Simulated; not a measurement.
## FeS2 (Pa-3): G0W0 under other settings

A base run on FeS2 (Pa-3), then changed inputs.

Program: an electronic-structure code. Level of theory: G0W0 on PBE, plane waves, PAW. Results are calculated unless marked as measured.

In doubt: one-shot GW on d or f shells is unsure, so the values of those runs are not to be relied on.

**1. Starting point**

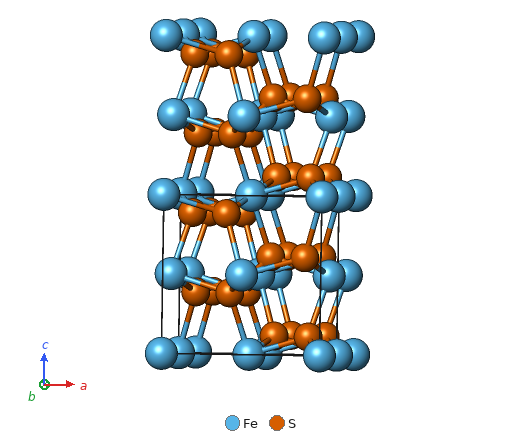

The starting structure, seen slightly off an axis (iron blue, sulfur orange). 1×2×2 cells are drawn. Bonds to atoms that aren't drawn are left out. Some periodic images of atoms are drawn too.

The cell and positions come from the Crystallography Open Database and are kept as given unless a step says otherwise. The default PAW set here is soft_2. Its files were made with PBE.

**2. The base run: 2×2×2 mesh, 405 empty bands, screening to 108 eV**

Now the one-shot GW correction: screening in the RPA, then the self-energy of the levels asked for.

Contents of input.yaml:

```yaml
crystal:
  lattice:
    - [5.4178, 0.0, 0.0]
    - [0.0, 5.4178, 0.0]
    - [0.0, 0.0, 5.4178]
  atoms:
    - { symbol: Fe, position: [0.0, 0.0, 0.0] }
    - { symbol: Fe, position: [0.5, 0.0, 0.5] }
    - { symbol: Fe, position: [0.5, 0.5, 0.0] }
    - { symbol: Fe, position: [0.0, 0.5, 0.5] }
    - { symbol: S, position: [0.38482, 0.38482, 0.38482] }
    - { symbol: S, position: [0.11518, 0.61518, 0.88482] }
    - { symbol: S, position: [0.88482, 0.11518, 0.61518] }
    - { symbol: S, position: [0.61518, 0.88482, 0.11518] }
    - { symbol: S, position: [0.61518, 0.61518, 0.61518] }
    - { symbol: S, position: [0.88482, 0.38482, 0.11518] }
    - { symbol: S, position: [0.11518, 0.88482, 0.38482] }
    - { symbol: S, position: [0.38482, 0.11518, 0.88482] }
kpoints:
  mp_grid: { grid: [2, 2, 2] }
hamiltonian:
  xc: pbe
scf:
  occupations: { method: fixed }
gw:
  n_empty_bands: 405
  ecut_chi: 108
  qp_bands: [v4, c4]
  qp_kpoints: band_edges
  screening: { model: contour_deformation }
```

Run with:

```console
> dft run input.yaml --threads 3 --pin off --max-ram 92160MiB --backend cuda --events-out ev --progress --plain --runs-dir out --devices 1 --max-vram 13GiB
```

Numbers of over 12 decimals in the logs are rounded to 6 here.

The log of the run:

```text
GPUs: using 1 of 1 available (devices: 1).
Engine: dft, x86_64-unknown-linux-gnu
Pseudopotentials: kind: paw
Pseudopotential: Fe, paw, valence charge 16, recommended cutoff 420 eV (normal), Fe.paw
Pseudopotential: S, paw, valence charge 6, recommended cutoff 420 eV (normal), S.paw
Functional definition: PBE
  parameter kappa = 0.804
  parameter beta = 0.066725
  exchange = pbe_x(kappa = kappa, mu = beta*pi^2/3)
  correlation = pbe_c(beta = beta)
concurrent solve slots: 2 of 3 are kept, ahead of what memory takes: no pass of the eigensolver takes more rounds on 2
device memory: the entry about to start is reckoned to put 2.4 GiB on a device that reports 46.5 GiB free (of which the cap on the GPU budget leaves the run 13.0 GiB)
GPU FFT provider: cuFFT
GPU libraries: cuBLAS 13.8.2, cuFFT 12.4.0, cuSOLVER 12.3.4
Crystal: 12 atoms, lattice volume = 159.026 Å³
Basis set: ecut = 420 eV, 3071 PW (Γ)
Bands: 68, of which v1, the nominal top of the filled ones, is band 56 counted from 1 (55 counted from 0)
Symmetry: 24 space group operations
Space group: Pa-3 (ITA 205), of the structure as read, at distance tolerance 5.4e-5 Å
k-points: 4 of 8
Non-local potential: Fe, projectors of the file, l = 0: 3, l = 1: 2, l = 2: 3, l = 3: 1
Non-local potential: S, projectors of the file, l = 0: 2, l = 1: 2, l = 2: 2
PAW form: soft (Blöchl's): semilocal exchange-correlation on the pseudo side does not see the compensation charge
PAW one-centre angular grid: Fe, 590 points (default); XC on 64 Gauss nodes
PAW one-centre angular grid: S, 110 points (default); XC on 64 Gauss nodes
Initial density: superposition of atomic densities (neutral atoms: chi_scale 0, normalization atom), corrected by the library's trained network
Initial wavefunctions: pseudopotential atomic-orbital guess
GPU buffer pool allocated for 64000 grid points (all kernels)
GPU transforms: local potential and band sums: pruned to the plane-wave sphere, on 40×40×40
Functional: x = pbe(κ = 0.804, μ = 0.219515), c = pbe(β = 0.066725)
SCF iter   1: F=—  HF=-25144.606479 eV  |F-HF|=—  |Δ(HF+E_count)|=         —  Δρ=4.13e-3  dr2=8.64e-3  ethr=1.77e-3  ⟨swp⟩=4.8  Hψ=874  notcnv=0  defer=31
preconditioner: auto → Resta (q_TF=auto, 2.573 Å⁻¹)  ε∞=13.2  [insulator: Δε(μ)=0.626 eV  Ē_g=7.533 eV  n_scr=32 (ndim 8)  ℏωp=26.3 eV  f_vac=0.000  ε∞_Penn≈13.2]
SCF iter   2: F=—  HF=-25144.601632 eV  |F-HF|=—  |Δ(HF+E_count)|=   4.85e-3  Δρ=2.26e-3  dr2=2.95e-3  ethr=7.71e-6  ⟨swp⟩=2.0  Hψ=490  notcnv=0  defer=34
SCF iter   3: F=—  HF=-25144.603149 eV  |F-HF|=—  |Δ(HF+E_count)|=   1.52e-3  Δρ=2.33e-3  dr2=7.91e-3  ethr=2.63e-6  ⟨swp⟩=2.2  Hψ=469  notcnv=0  defer=34  recentre
[...]
NSCF: frozen V_eff on 4 k-points
G₀W₀ screening: q 1/4
[... further progress lines ...]
SCF converged after 7 iterations
Free energy (F): -25144.602343 eV
Harris-Foulkes:  -25144.602343 eV  (|F-HF|=2.34e-8)
Internal energy: -25144.602343 eV  (E = F + TS)
E sigma→0 (E₀):  -25144.602343 eV
Fermi energy:    12.699724 eV
--- Per-component energies (eV) ---
  E_band       = -928.296051
  E_kinetic    = 2290.841678
  E_local      = -11956.505270  (includes V_loc(G=0)·N_el)
  E_nonlocal   = 1083.257666
  E_hartree    = 5098.801005
  E_xc         = -1260.020190
  E_vxc        = -1323.572285  (∫ρ·V_xc dr)
  E_paw        = -10258.180598  (= ΣΔE_a)
  E_vpaw       = -1219.923809  (= ΣTr[D̂ρ^β])
  E_aug_tail   = 0.003463  (compensation charges beyond the density's cutoff)
  E_ewald      = -10142.800096
  E_smearing   = -0.000000  (= −TS)
  E_closure    = 0.000000  (closes the sum)
  Σ components = -25144.602343   (vs F -25144.602343, Δ=0.00e0)
--- Band table (eV) ---
  k-point 0: bands = [... 52 lower, 12.4057, 12.4057, 12.4057, 12.6712, 13.3076, 14.2633, 14.2633, 14.2633, ... 8 higher]
  k-point 1: bands = [... 52 lower, 12.5705, 12.5705, 12.6997, 12.6997, 14.2696, 14.2696, 14.4373, 14.4373, ... 8 higher]
  k-point 2: bands = [... 52 lower, 12.5880, 12.5880, 12.5880, 12.5880, 14.5678, 14.5678, 14.5678, 14.5678, ... 8 higher]
  k-point 3: bands = [... 52 lower, 12.3683, 12.3683, 12.3683, 12.3683, 14.1628, 14.1628, 14.1628, 14.1628, ... 8 higher]
--- G₀W₀: contour deformation, 8 samples at zero and on the imaginary axis and 1 off it, 8 q-points, 405 empty bands' worth ---
  eigenvalues of the whole cell's RPA ε∞ on this k-mesh (on a slab, of 1 + 4πα/V) = 23.0002, 23.0002, 23.0002; static W/v taken at q = 0 is 0.043478
  bands read: the sum over 461 bands ends inside a degenerate multiplet in 4 slots, whose members it reads at an even weight; the widest, k=2: bands 461 to 464 (counted from 1) at 1/4 each
  gw.qp_kpoints: band_edges: 4 of 4 stored k-points solved, in 1 pass; an edge of the gap read off the rows below is read off those points alone
    ik  band        ε_KS         Σx   Σc(E_QP)       V_xc       Z   E_QP_lin       E_QP  E_QP is
     0    53     12.4057   -31.6319     3.6904   -28.6900  0.6572    13.1410    13.1541  root
     0    54     12.4057   -31.6319     3.6904   -28.6900  0.6572    13.1410    13.1541  root
     0    55     12.4057   -31.6319     3.6904   -28.6900  0.6572    13.1410    13.1541  root
     0    56     12.6712   -35.5685     6.4448   -29.8497  0.6355    13.3804    13.3971  root
     0    57     13.3076   -10.0964    -4.0101   -14.2929  0.7601    13.4945    13.4940  root
     0    58     14.2633   -25.2073    -4.0262   -30.1892  0.6683    15.2441    15.2190  root
     0    59     14.2633   -25.2073    -4.0262   -30.1892  0.6683    15.2441    15.2190  root
     0    60     14.2633   -25.2073    -4.0262   -30.1892  0.6683    15.2441    15.2190  root
[...]
3    57     14.1628   -24.1525    -4.8718   -30.0233  0.6714    15.1896    15.1619  root
     3    58     14.1628   -24.1525    -4.8718   -30.0233  0.6714    15.1896    15.1619  root
     3    59     14.1628   -24.1525    -4.8718   -30.0233  0.6714    15.1896    15.1619  root
     3    60     14.1628   -24.1525    -4.8718   -30.0233  0.6714    15.1896    15.1619  root
```

It took 15 s on 1 × NVIDIA H100 80GB HBM3 (shared by 6 runs) with 3 threads of AMD EPYC 7R13 (Zen 3), shared host; peak memory 1.3 GiB.

This step gave:

```
bands summed                                 : 461
RPA ε∞ on this mesh (eigenvalues)            : 23.00, 23.00, 23.00
plane waves in the screening matrix          : 437
q-points in the mesh                         : 8
G0W0 gap on the mesh                         : 0.09687 eV
k of the valence top                         : 0, 0, 0
k of the conduction bottom                   : 0, 0, 0
starting gap on the mesh                     : 0.6078 eV
Z at the valence top                         : 0.6355
Z at the conduction bottom                   : 0.7601
least direct G0W0 gap on the computed points : 0.09687 eV
```

The gap on the mesh goes from 0.61 eV to 0.10 eV, a correction of −0.51 eV, though a band edge has moved to another state.

**3. Variant: low screening cutoff**

Changes to input.yaml since step 2:

```diff
@@ -25,4 +25,4 @@
 gw:
-  n_empty_bands: 405
-  ecut_chi: 108
+  n_empty_bands: 474
+  ecut_chi: 25
   qp_bands: [v4, c4]
```

The log of the run:

```text
GPUs: using 1 of 1 available (devices: 1).
[...]
GPU FFT provider: cuFFT
GPU libraries: cuBLAS 13.8.2, cuFFT 12.4.0, cuSOLVER 12.3.4
Crystal: 12 atoms, lattice volume = 159.026 Å³
Basis set: ecut = 420 eV, 3071 PW (Γ)
Bands: 68, of which v1, the nominal top of the filled ones, is band 56 counted from 1 (55 counted from 0)
[... 1 set-up line as in the run before ...]
[...]
k-points: 4 of 8
[...]
GPU buffer pool allocated for 64000 grid points (all kernels)
[...]
SCF iter   1: F=—  HF=-25144.606479 eV  |F-HF|=—  |Δ(HF+E_count)|=         —  Δρ=4.13e-3  dr2=8.64e-3  ethr=1.77e-3  ⟨swp⟩=4.8  Hψ=874  notcnv=0  defer=31
[...]
SCF iter   7: F=-25144.602343 eV  HF=-25144.602343 eV  |F-HF|=2.34e-8  |Δ(HF+E_count)|=   4.87e-8  Δρ=4.82e-6  dr2=2.24e-8  ethr=8.93e-11  ⟨swp⟩=8.0  Hψ=1056  notcnv=0
SCF 1 converged in 7 iterations: F = -25144.602343 eV  dr2 = 2.24e-8
[...]
NSCF: frozen V_eff on 4 k-points
[...]
G₀W₀ screening: q 1/4
[... further progress lines ...]
SCF converged after 7 iterations
Free energy (F): -25144.602343 eV
[...]
Internal energy: -25144.602343 eV  (E = F + TS)
E sigma→0 (E₀):  -25144.602343 eV
Fermi energy:    12.699724 eV
[...]
--- Band table (eV) ---
  k-point 0: bands = [... 52 lower, 12.4057, 12.4057, 12.4057, 12.6712, 13.3076, 14.2633, 14.2633, 14.2633, ... 8 higher]
  k-point 1: bands = [... 52 lower, 12.5705, 12.5705, 12.6997, 12.6997, 14.2696, 14.2696, 14.4373, 14.4373, ... 8 higher]
  k-point 2: bands = [... 52 lower, 12.5880, 12.5880, 12.5880, 12.5880, 14.5678, 14.5678, 14.5678, 14.5678, ... 8 higher]
  k-point 3: bands = [... 52 lower, 12.3683, 12.3683, 12.3683, 12.3683, 14.1628, 14.1628, 14.1628, 14.1628, ... 8 higher]
[...]
0    53     12.4057   -31.6319     3.7046   -28.6900  0.6902    13.1555    13.1684  root
     0    54     12.4057   -31.6319     3.7046   -28.6900  0.6902    13.1555    13.1684  root
     0    55     12.4057   -31.6319     3.7046   -28.6900  0.6902    13.1555    13.1684  root
     0    56     12.6712   -35.5685     5.9573   -29.8497  0.6687    12.9077    12.9096  root
     0    57     13.3076   -10.0964    -3.6459   -14.2929  0.7799    13.8640    13.8582  root
     0    58     14.2633   -25.2073    -3.6777   -30.1892  0.7043    15.6199    15.5675  root
     0    59     14.2633   -25.2073    -3.6777   -30.1892  0.7043    15.6199    15.5675  root
     0    60     14.2633   -25.2073    -3.6777   -30.1892  0.7043    15.6199    15.5675  root
[...]
3    57     14.1628   -24.1525    -4.3126   -30.0233  0.7070    15.8024    15.7211  root
     3    58     14.1628   -24.1525    -4.3126   -30.0233  0.7070    15.8024    15.7211  root
     3    59     14.1628   -24.1525    -4.3126   -30.0233  0.7070    15.8024    15.7211  root
     3    60     14.1628   -24.1525    -4.3126   -30.0233  0.7070    15.8024    15.7211  root
```

The job ended after 7.9 s (1 × NVIDIA H100 80GB HBM3 (shared by 6 runs) with 3 threads; peak memory 1.2 GiB; 9.4 s of CPU time).

Against the base:

| setting | base | variant |
| --- | --- | --- |
| empty bands | 405 | 474 |
| screening cutoff (eV) | 108 | 25 |

| quantity | variant | base |
| --- | --- | --- |
| starting gap on the mesh | 0.608 | 0.608 |
| G0W0 gap on the mesh | 0.690 | 0.097 |
| least direct G0W0 gap on the computed points | 0.690 | 0.097 |
| Z at the valence top | 0.690 | 0.635 |
| Z at the conduction bottom | 0.780 | 0.760 |

**4. Variant: all filled levels at the zone centre**

Changes to input.yaml since step 3:

```diff
@@ -25,6 +25,6 @@
 gw:
-  n_empty_bands: 474
-  ecut_chi: 25
-  qp_bands: [v4, c4]
-  qp_kpoints: band_edges
+  n_empty_bands: 361
+  ecut_chi: 100
+  qp_bands: [lowest, c2]
+  qp_kpoints: [[0, 0, 0]]
   screening: { model: contour_deformation }
```

The log of the run:

```text
GPUs: using 1 of 1 available (devices: 1).
[...]
GPU FFT provider: cuFFT
GPU libraries: cuBLAS 13.8.2, cuFFT 12.4.0, cuSOLVER 12.3.4
Crystal: 12 atoms, lattice volume = 159.026 Å³
Basis set: ecut = 420 eV, 3071 PW (Γ)
Bands: 68, of which v1, the nominal top of the filled ones, is band 56 counted from 1 (55 counted from 0)
[... 1 set-up line as in the run before ...]
[...]
k-points: 4 of 8
[...]
GPU buffer pool allocated for 64000 grid points (all kernels)
[...]
SCF iter   1: F=—  HF=-25144.606479 eV  |F-HF|=—  |Δ(HF+E_count)|=         —  Δρ=4.13e-3  dr2=8.64e-3  ethr=1.77e-3  ⟨swp⟩=4.8  Hψ=874  notcnv=0  defer=31
[...]
SCF iter   7: F=-25144.602343 eV  HF=-25144.602343 eV  |F-HF|=2.34e-8  |Δ(HF+E_count)|=   4.87e-8  Δρ=4.82e-6  dr2=2.24e-8  ethr=8.93e-11  ⟨swp⟩=8.0  Hψ=1056  notcnv=0
SCF 1 converged in 7 iterations: F = -25144.602343 eV  dr2 = 2.24e-8
[...]
G₀W₀ screening: q 1/4
[... further progress lines ...]
SCF converged after 7 iterations
Free energy (F): -25144.602343 eV
[...]
Internal energy: -25144.602343 eV  (E = F + TS)
E sigma→0 (E₀):  -25144.602343 eV
Fermi energy:    12.699724 eV
[...]
--- Band table (eV) ---
  k-point 0: bands = [... 52 lower, 12.4057, 12.4057, 12.4057, 12.6712, 13.3076, 14.2633, 14.2633, 14.2633, ... 8 higher]
  k-point 1: bands = [... 52 lower, 12.5705, 12.5705, 12.6997, 12.6997, 14.2696, 14.2696, 14.4373, 14.4373, ... 8 higher]
  k-point 2: bands = [... 52 lower, 12.5880, 12.5880, 12.5880, 12.5880, 14.5678, 14.5678, 14.5678, 14.5678, ... 8 higher]
[...]
0     4    -73.5000   -64.2347    19.7389   -41.2916  0.5382   -76.7558   -76.7042  root ?
     0     5    -39.6846   -55.2470    15.8808   -38.8723  0.5155   -40.1950   -40.1785  root ?
     0     6    -39.6846   -55.2470    15.8808   -38.8723  0.5155   -40.1950   -40.1785  root ?
     0     7    -39.6846   -55.2470    15.8808   -38.8723  0.5155   -40.1950   -40.1785  root ?
     0     8    -39.6827   -55.2637    15.8995   -38.8776  0.5154   -40.1846   -40.1693  root ?
[...]
0    13    -39.4218   -55.4908    16.0058   -38.9544  0.5137   -39.9711   -39.9524  root ?
     0    14    -39.4213   -55.5014    16.0173   -38.9559  0.5137   -39.9678   -39.9495  root ?
     0    15    -39.4213   -55.5014    16.0173   -38.9559  0.5137   -39.9678   -39.9495  root ?
     0    16    -39.4213   -55.5014    16.0173   -38.9559  0.5137   -39.9678   -39.9495  root ?
     0    17     -4.1436   -24.4982     9.0091   -15.6262  0.6116    -4.0067    -4.0065  root
     0    18     -2.0247   -24.8770     8.0600   -16.8211  0.6538    -2.0205    -2.0205  root
     0    19     -2.0247   -24.8770     8.0600   -16.8211  0.6538    -2.0205    -2.0205  root
     0    20     -2.0247   -24.8770     8.0600   -16.8211  0.6538    -2.0205    -2.0205  root
     0    21      0.4175   -23.8772     7.0734   -16.7164  0.6562     0.3298     0.3302  root
     0    22      0.4175   -23.8772     7.0734   -16.7164  0.6562     0.3298     0.3302  root
     0    23      0.4175   -23.8772     7.0734   -16.7164  0.6562     0.3298     0.3302  root
     0    24      1.8495   -24.4690     6.5210   -17.8172  0.6803     1.7182     1.7186  root
[...]
0    55     12.4057   -31.6319     3.7206   -28.6900  0.6583    13.1704    13.1843  root
     0    56     12.6712   -35.5685     6.4652   -29.8497  0.6365    13.4001    13.4176  root
     0    57     13.3076   -10.0964    -3.9779   -14.2929  0.7606    13.5270    13.5263  root
     0    58     14.2633   -25.2073    -3.9862   -30.1892  0.6692    15.2867    15.2591  root
```

The job ended after 6.7 s (1 × NVIDIA H100 80GB HBM3 (shared by 6 runs) with 3 threads; peak memory 1.3 GiB; 9.2 s of CPU time).

Absolute levels on the run's own zero. QP, by row, the first 40 of 58 rows:

| k index | band | KS (eV) | Sigma_x (eV) | Sigma_c (eV) | Vxc (eV) | Z | QP linearised (eV) | QP (eV) | source | doubts |
| --- | --- | --- | --- | --- | --- | --- | --- | --- | --- | --- |
| 0 | 1 | -73.5 | -64.23 | 19.74 | -41.29 | 0.5378 | -76.75 | -76.7 | root | z_under_floor |
| 0 | 2 | -73.5 | -64.23 | 19.74 | -41.29 | 0.5382 | -76.76 | -76.7 | root | z_under_floor |
| 0 | 3 | -73.5 | -64.23 | 19.74 | -41.29 | 0.5382 | -76.76 | -76.7 | root | z_under_floor |
| 0 | 4 | -73.5 | -64.23 | 19.74 | -41.29 | 0.5382 | -76.76 | -76.7 | root | z_under_floor |
| 0 | 5 | -39.68 | -55.25 | 15.88 | -38.87 | 0.5155 | -40.2 | -40.18 | root | z_under_floor |
| 0 | 6 | -39.68 | -55.25 | 15.88 | -38.87 | 0.5155 | -40.2 | -40.18 | root | z_under_floor |
| 0 | 7 | -39.68 | -55.25 | 15.88 | -38.87 | 0.5155 | -40.2 | -40.18 | root | z_under_floor |
| 0 | 8 | -39.68 | -55.26 | 15.9 | -38.88 | 0.5154 | -40.18 | -40.17 | root | z_under_floor |
| 0 | 9 | -39.68 | -55.26 | 15.9 | -38.88 | 0.5154 | -40.18 | -40.17 | root | z_under_floor |
| 0 | 10 | -39.68 | -55.27 | 15.9 | -38.88 | 0.5155 | -40.18 | -40.17 | root | z_under_floor |
| 0 | 11 | -39.68 | -55.27 | 15.9 | -38.88 | 0.5155 | -40.18 | -40.17 | root | z_under_floor |
| 0 | 12 | -39.68 | -55.27 | 15.9 | -38.88 | 0.5155 | -40.18 | -40.17 | root | z_under_floor |
| 0 | 13 | -39.42 | -55.49 | 16.01 | -38.95 | 0.5137 | -39.97 | -39.95 | root | z_under_floor |
| 0 | 14 | -39.42 | -55.5 | 16.02 | -38.96 | 0.5137 | -39.97 | -39.95 | root | z_under_floor |
| 0 | 15 | -39.42 | -55.5 | 16.02 | -38.96 | 0.5137 | -39.97 | -39.95 | root | z_under_floor |
| 0 | 16 | -39.42 | -55.5 | 16.02 | -38.96 | 0.5137 | -39.97 | -39.95 | root | z_under_floor |
| 0 | 17 | -4.144 | -24.5 | 9.009 | -15.63 | 0.6116 | -4.007 | -4.006 | root |  |
| 0 | 18 | -2.025 | -24.88 | 8.06 | -16.82 | 0.6538 | -2.021 | -2.021 | root |  |
| 0 | 19 | -2.025 | -24.88 | 8.06 | -16.82 | 0.6538 | -2.021 | -2.021 | root |  |
| 0 | 20 | -2.025 | -24.88 | 8.06 | -16.82 | 0.6538 | -2.021 | -2.021 | root |  |
| 0 | 21 | 0.4175 | -23.88 | 7.073 | -16.72 | 0.6562 | 0.3298 | 0.3302 | root |  |
| 0 | 22 | 0.4175 | -23.88 | 7.073 | -16.72 | 0.6562 | 0.3298 | 0.3302 | root |  |
| 0 | 23 | 0.4175 | -23.88 | 7.073 | -16.72 | 0.6562 | 0.3298 | 0.3302 | root |  |
| 0 | 24 | 1.849 | -24.47 | 6.521 | -17.82 | 0.6803 | 1.718 | 1.719 | root |  |
| 0 | 25 | 6.157 | -20.69 | 4.747 | -15.91 | 0.7048 | 6.123 | 6.123 | root |  |
| 0 | 26 | 6.157 | -20.69 | 4.747 | -15.91 | 0.7048 | 6.123 | 6.123 | root |  |
| 0 | 27 | 6.157 | -20.69 | 4.747 | -15.91 | 0.7048 | 6.123 | 6.123 | root |  |
| 0 | 28 | 6.894 | -18.99 | 4.091 | -14.64 | 0.7153 | 6.635 | 6.635 | root |  |
| 0 | 29 | 6.894 | -18.99 | 4.091 | -14.64 | 0.7153 | 6.635 | 6.635 | root |  |
| 0 | 30 | 6.894 | -18.99 | 4.091 | -14.64 | 0.7153 | 6.635 | 6.635 | root |  |
| 0 | 31 | 7.745 | -18.84 | 3.771 | -14.8 | 0.7329 | 7.471 | 7.472 | root |  |
| 0 | 32 | 7.745 | -18.84 | 3.771 | -14.8 | 0.7329 | 7.471 | 7.472 | root |  |
| 0 | 33 | 7.837 | -20.16 | 4.061 | -15.94 | 0.7078 | 7.681 | 7.681 | root |  |
| 0 | 34 | 7.837 | -20.16 | 4.061 | -15.94 | 0.7078 | 7.681 | 7.681 | root |  |
| 0 | 35 | 7.837 | -20.16 | 4.061 | -15.94 | 0.7078 | 7.681 | 7.681 | root |  |
| 0 | 36 | 7.958 | -19.55 | 3.353 | -16.03 | 0.7175 | 7.785 | 7.786 | root |  |
| 0 | 37 | 8.972 | -23.12 | 3.701 | -19.6 | 0.6993 | 9.149 | 9.151 | root |  |
| 0 | 38 | 8.972 | -23.12 | 3.701 | -19.6 | 0.6993 | 9.149 | 9.151 | root |  |
| 0 | 39 | 8.972 | -23.12 | 3.701 | -19.6 | 0.6993 | 9.149 | 9.151 | root |  |
| 0 | 40 | 9.331 | -24.6 | 3.29 | -21.66 | 0.7279 | 9.683 | 9.687 | root |  |

Against the base:

| setting | base | variant |
| --- | --- | --- |
| empty bands | 405 | 361 |
| screening cutoff (eV) | 108 | 100 |
| levels asked | v4 to c4 | lowest to c2 |
| points asked | band edges | [[0, 0, 0]] |

**5. Outcome**

| Item | Value |
| --- | --- |
| base | 0.10 eV, 15 s |
| low screening cutoff | 0.69 eV, 7.9 s |
| all filled levels at the zone centre | direct gap at the listed points 0.11 eV, 6.7 s |

Low screening cutoff: the gap moves by +0.59 eV; such settings are too crude to quote. The variant differs from the base in empty bands and screening cutoff together, so the change can't be laid to one of them. All filled levels at the zone centre: only the listed points were computed; the least direct gap there is 0.11 eV, with empty bands, screening cutoff, levels asked and points asked changed against the base. All runs here use a coarse mesh and modest cutoffs; they test settings and are not final values. The 2×2×2 mesh is coarse for this cell (its supercell is 11 Å along the shortest edge). The RPA ε∞ on it, from the PBE start, is 23.00; such meshes misread the long-range screening, most where the gap is narrow. The runs have no spin polarisation. For a closed low-spin shell that is the natural state; where a d or f shell is open it is a constraint, and the gap is then not the crystal's own. With d states at the gap, one-shot GW leans hard on its start.

[Paths, hosts, dates, memory and timing lines, banners, echoed tables and standing remarks are left out of the program output.]

[Logs are printed without paths, hosts, clocks, repeated set-up lines and the standing remarks that a program may print on its own settings, such as how far it seeks lower states.]

[Runs of the session that timed out or met a known fault of the program may be left out.]

[Cells called generated may have been cut or substituted from an entry of the Crystallography Open Database or the Materials Project.]

[Hosts, paths, dates, database ids (printed as entryN), source tags and the programs' standing remarks are cut or masked in the printed files.]
